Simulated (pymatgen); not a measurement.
# Simulated X-ray powder pattern of V₂O₅

V₂O₅ is monoclinic, space group P2₁/m (No. 11). This is a computed pattern, not a measured one: kinematic X-ray intensities for X-rays of 0.6887 Å from 1° to 18°, with B factors of 0.3 to 0.4 Å² and neutral spherical atoms. Lines under 2 % of the strongest are left out.

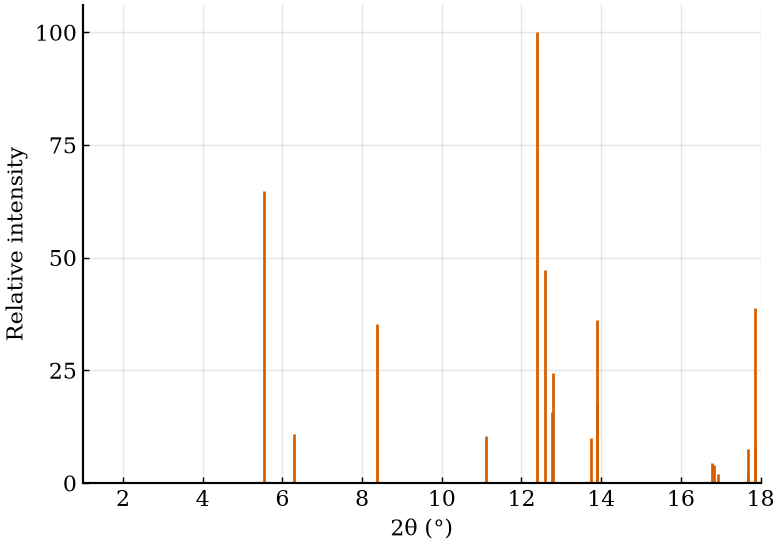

**Which spacing of lattice planes gives the strongest line?** d = λ / (2 sin θ) = 0.6887 / (2 × sin 6.195°) = 3.191 Å; the planes are (011).

**Where would the line at 12.58° stand with Co Kα radiation (1.79026 Å)?** The spacing stays at 3.142 Å, so sin θ = 1.79026 / (2 × 3.142) = 0.2849 and 2θ = 33.1°.

Cost of the run (pymatgen, X-ray powder pattern, V2O5): 0.92 s of wall time on 1 thread of Intel Xeon 6975P-C (Granite Rapids), shared host.
